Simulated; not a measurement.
# B_i (4-fold void) (+1) in a 54-atom cell of BP (F-43m), part 2 of 2

Wanted: the geometry of B_i (4-fold void) at charge +1 in BP (F-43m), and the states that it brings. We take a cell of 54 host atoms with 1 B put in.

Plane-wave PAW DFT, r2SCAN; relaxation and single points of a defect supercell at fixed charge in a uniform background.

So far: The structure; Geometry, r2SCAN.

## 3. Single point

Level of this step: plane-wave PAW DFT, r2SCAN; single point of a charged defect supercell on the structure relaxed with r2SCAN; PAW set soft_1.

This run also reports how far each state near the gap is spread.

qp1.point/input.yaml

```yaml
crystal:
  checkpoint: "../qp1.relax.run"
  host: checkpoint
total_charge: 1
basis:
  ecutwfc: 500
  xc_grid: 2
hamiltonian:
  xc: r2scan
  pseudopotentials: { kind: paw, paw: { folder: soft_1 } }
kpoints:
  mp_grid: { grid: [2, 2, 2], shift: [0.5, 0.5, 0.5] }
scf:
  occupations: { method: fixed }
  max_iter: 100
output:
  forces: true
  eigenvalues: true
  charged_corrections:
    epsilon: 9.31
    static_epsilon: 9.42
    defect_position: [0.75, 0.083333, 0.75]
  eigenstates: { localisation: true }
  populations: true
  band_densities: [{ bands: [v1, v1] }, { bands: [c1, c1] }]
  write_density: true
  write_potential: true
  volumetric_format: npy
checkpoint:
  read: "../qp1.relax.run"
  write: "../qp1.point.run"
  compress: false
  write_wavefunctions: false
  write_every: 100000
```

Command:

```console
$ dft run input.yaml --threads 4 --pin off --max-ram 7536MiB --backend cpu --events-out ev --progress --plain --runs-dir out
```

Numbers of over 12 decimals in the logs are rounded to 6 here.

Output:

```text
[...]
crystal.checkpoint: the structure is that of <dir>, a `relax` run, at its step 6: its result, under r2scan at a charge of 1 e; 55 atoms read, 0 with a starting moment; crystal.structure_sha256 for this input is
[...]
Crystal: 55 atoms, lattice volume = 630.129 Å³
Basis set: ecut = 500 eV, 16049 PW (Γ), exchange–correlation on 144×144×144 points (8 copies of the dense FFT grid, shifted against one another)
Bands: 164, of which v1, the nominal top of the filled ones, is band 109 counted from 1 (108 counted from 0)
Symmetry: 1 space group operations
[...]
k-points: 4 of 8 (time reversal used)
[...]
SCF iter   1: F=—  HF=-24910.620415 eV  |F-HF|=—  |Δ(HF+E_count)|=         —  Δρ=1.74e-6  dr2=1.71e-8  dr2_τ=1.97e-10  ethr=2.48e-11  ⟨swp⟩=3.0  Hψ=1528  notcnv=0
[...]
SCF iter   2: F=-24910.620415 eV  HF=-24910.620415 eV  |F-HF|=2.51e-9  |Δ(HF+E_count)|=   4.22e-9  Δρ=1.10e-6  dr2=7.02e-9  dr2_τ=7.67e-11  ethr=7.84e-12  ⟨swp⟩=8.5  Hψ=3040  notcnv=0
SCF 1 converged in 2 iterations: F = -24910.620415 eV  dr2 = 7.02e-9
[...]
SCF converged after 2 iterations
Free energy (F): -24910.620415 eV
[...]
Internal energy: -24910.620415 eV  (E = F + TS)
E sigma→0 (E₀):  -24910.620415 eV
Fermi energy:    9.958613 eV
[...]
--- Forces (eV/Å), atoms counted from 1 ---
  atom   1  B      0.00120113    -0.00097322    -0.00290660
  atom   2  P      0.00162294     0.00042219     0.00692312
  [... 2 atoms left out ...]
  atom   5  B      0.00336131    -0.00619552    -0.00889812
  [... 16 atoms left out ...]
  atom  22  P     -0.00229278     0.00193084     0.01145840
  [... 1 atom left out ...]
  atom  24  P      0.00124863     0.00847269     0.01841949
  [... 11 atoms left out ...]
  atom  36  P     -0.00673512     0.00592934     0.00539197
  atom  37  B     -0.00180644    -0.00506074    -0.00661624
  [... 3 atoms left out ...]
  atom  41  B      0.00069009    -0.00410531    -0.00809046
  [... 5 atoms left out ...]
  atom  47  B     -0.00498993     0.00054279    -0.01337572
  [... 4 atoms left out ...]
  atom  52  P     -0.00011517     0.00386726     0.00158284
  [... 1 atom left out ...]
  atom  54  P      0.00196616     0.00334227     0.00807921
  atom  55  B      0.00332927    -0.00623261    -0.00252501
  max |Σ_I F_I| component: 2.68e-3 eV/Å
--- Charged-cell corrections in eV (Makov–Payne, q = +1.000 e, ε = 9.310 of the electrons, 9.420 with the ions) ---
[...]
E_corr1          = +0.260537  (monopole, q²α_M/2εL)
  F Makov-Payne    = n/a  (the rows are of the electrons' constant alone; dft place-levels tells what screens the charge)
[...]
--- Band table (eV) ---
[...]
[... further k-points left out ...]
--- Löwdin populations: 55 sites ---
  site symbol       q [e]
     0      B      3.6311
     1      P      4.2771
  [... 2 atoms left out ...]
     4      B      3.5821
  [... 16 atoms left out ...]
    21      P      4.2167
  [... 1 atom left out ...]
    23      P      4.2114
  [... 11 atoms left out ...]
    35      P      4.2164
    36      B      3.5828
  [... 3 atoms left out ...]
    40      B      3.5797
  [... 5 atoms left out ...]
    46      B      3.5827
  [... 4 atoms left out ...]
    51      P      4.2153
  [... 1 atom left out ...]
    53      P      4.2101
    54      B      3.0623
  spilling = 0.008742 (of n_electrons = 218.000000)
--- Band densities, each state counted as filled ---
  window                                       electrons  max residual (eV)  cut levels
  bands: [v1, v1]                               2.000000             3.3e-9           0
  bands: [c1, c1]                               2.000000             2.2e-5           0
```

The job ended after 26 s (4 threads of Intel Xeon Platinum 8375C at 2.90GHz (Ice Lake), shared host; peak memory 2.6 GiB).

From eigenstates.tsv, first k-point; energies on the run's zero. The participation number counts the atoms that a state is spread over, of 55; bands count from 0.

```csv
spin,band,energy (eV),occupation,participation,largest share on,share
both,103,8.137,2.00,53.3,B43,0.02
both,104,8.140,2.00,53.3,B11,0.02
both,105,8.322,2.00,53.3,B41,0.02
both,106,9.098,2.00,53.5,B15,0.02
both,107,9.101,2.00,53.5,B31,0.02
both,108,9.314,2.00,15.4,B55,0.21
both,109,11.030,0.00,25.8,B55,0.12
both,110,11.094,0.00,50.5,P54,0.04
both,111,11.097,0.00,50.8,P24,0.05
both,112,11.281,0.00,47.3,B55,0.04
both,113,11.423,0.00,36.6,B55,0.07
```

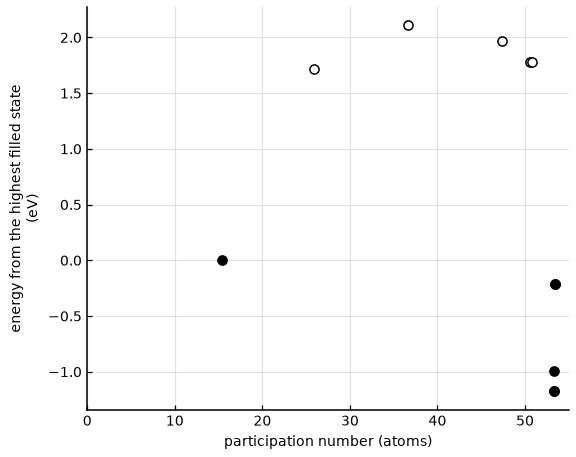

States next to the filling edge at the first k-point: energy against spread. Filled marks are occupied, open marks empty.

Under r2SCAN at the first k-point of a 2×2×2 shifted mesh, the highest filled state is spread over 15 of 55 atoms, and the lowest empty one, 1.72 eV above it, is spread over 26 of 55 atoms.

Löwdin populations of the atoms near the centre, and their excess over far atoms of the same element, which can also hold differences between inequivalent host sites (the log counts sites from 0):

```csv
atom,distance from the centre (Å),electrons,excess
B55,0.01,3.062,-0.564
B41,1.91,3.580,-0.047
B37,1.92,3.583,-0.044
B47,1.93,3.583,-0.044
B5,1.93,3.582,-0.044
P36,2.33,4.216,-0.065
P24,2.33,4.211,-0.070
P54,2.34,4.210,-0.071
```

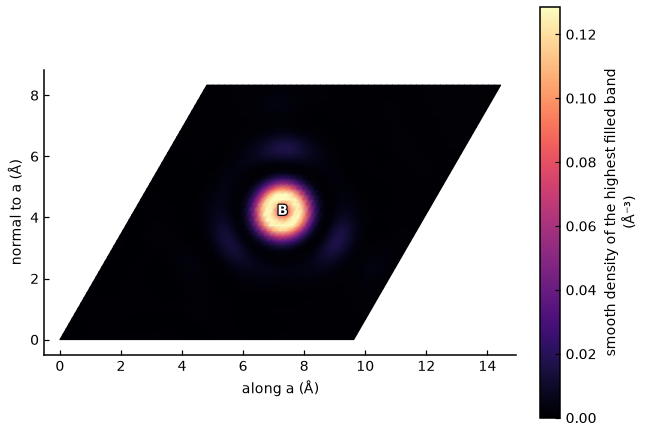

Smooth density of the highest filled band in the ac plane at fractional y = 0.083, through the centre, with atoms of B within 0.45 Å of it.

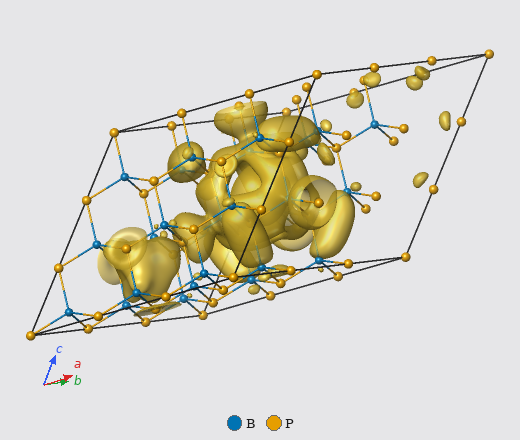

Surface of smooth density of the highest filled band = 0.0042 Å⁻³, which holds about 70 % of the integral of its size. Bonds to atoms that aren't drawn are left out.

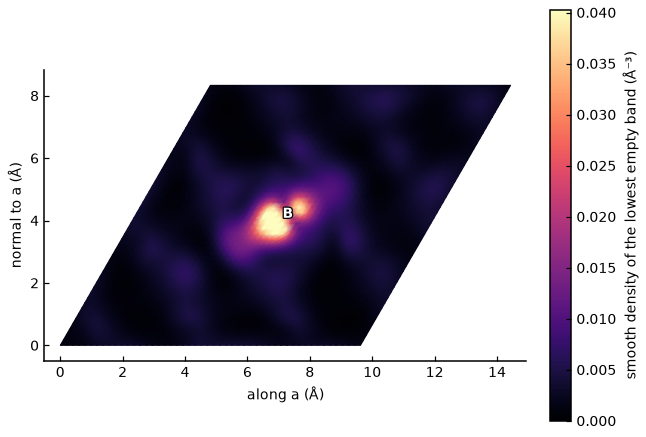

Smooth density of the lowest empty band in the ac plane at fractional y = 0.083, through the centre, with atoms of B within 0.45 Å of it.

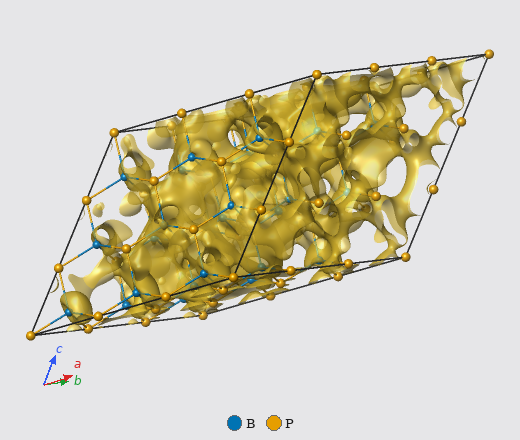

Surface of smooth density of the lowest empty band = 0.0029 Å⁻³, which holds about 70 % of the integral of its size. Bonds to atoms that aren't drawn are left out.

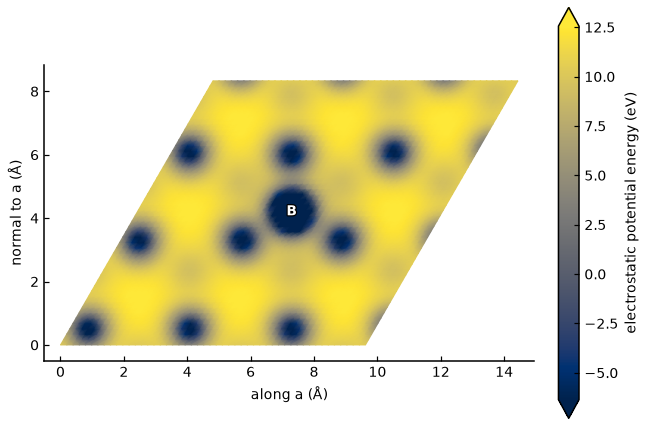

Electrostatic potential energy in the ac plane at fractional y = 0.083, through the centre, with atoms of B within 0.45 Å of it. With pseudopotentials it is smooth inside the atoms' cores, unlike the true potential.

From the caveats of place-levels on the r2SCAN run of this state at a 2×2×2 shifted mesh, each cut to its opening words:

- charge +1: it parts from the run at its places by a charge that spreads by about 2.3 Å along one vector (1.4 Å or more is wide), by its potential at epsilon 9.31, taken [...]

## 4. Summary of results

```yaml
charge: +1
total_moment: none, the run has no spin polarisation
energy_gained_in_the_first_finished_relaxation_of_this_state_as_set_up: 1.84 eV, from the start as set up
largest_displacement_from_the_places_given_at_the_start: 0.07 Å
neighbours_of_b55: B 1.92, B 1.92, B 1.92, B 1.93, P 2.33, P 2.33, P 2.34, P 2.34, P 2.34, P 2.34 Å
highest_filled_state_at_the_first_k_point: spread over 15 of 55 atoms
lowest_empty_state_at_the_first_k_point: 1.72 eV above it, spread over 26 of 55 atoms
```

In words: At charge +1 the cell relaxes by 1.84 eV from its start (a figure that depends in part on that start) in its first finished relaxation; after the last one (r2SCAN) atoms stand up to 0.07 Å from the places given at the start; at the first k-point the highest filled state is spread over 15 of 55 atoms and the lowest empty one lies 1.72 eV above it. place-levels (r2SCAN) holds charge +1 at 0 μB, and puts (+2/+1) at 0.00 eV (with band filling) and (+1/0) at 0.55 eV above the valence top, with a gap of 1.41 eV. The energy fell by 1.838 eV from the randomly displaced start; against the sites as typed, P52 ends farthest off, by 0.07 Å, once the mean shift is taken out. Against a neutral run at the same places, place-levels reads the difference in charge as wide (2.33 Å where it is widest against the cell, wide from 1.36 Å); the carrier so read can be that of either run. Limits: r2SCAN makes the gap too small and tends to spread out bound carriers.

[Logs are printed without paths, hosts, clocks, repeated set-up lines and the standing remarks that a program may print on its own settings, such as how far it seeks lower states.]

[Hosts, paths, dates, database ids (printed as entryN), source tags and the programs' standing remarks are cut or masked in the printed files.]

[A defect's name tells the site on which it was built; relaxed atoms can leave that site.]

[For some hosts the program warned that the k-mesh of the response run may be too coarse for force constants and the static dielectric constant; such warnings are not shown here.]
